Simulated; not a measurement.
# How the atoms of CaB₆ vibrate

CaB₆ in the cubic space group Pm3̄m. Drawn is one of the zone-centre modes. The arrows give direction and relative size of each atom's displacement. Modes computed with RPBE by linear response, at the computed lattice constants.

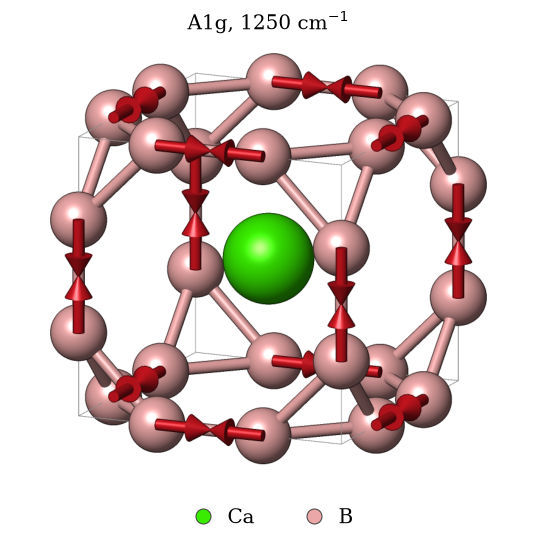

The A1g mode at 1250 cm⁻¹: only B atoms move.

Measured cost: 33 s on 4 threads of Intel Xeon at 2.50GHz (Skylake/Cascade Lake), shared host (DFPT phonons, RPBE, CaB6, 7 atoms, k-mesh 8×8×8, cutoff 420 eV).
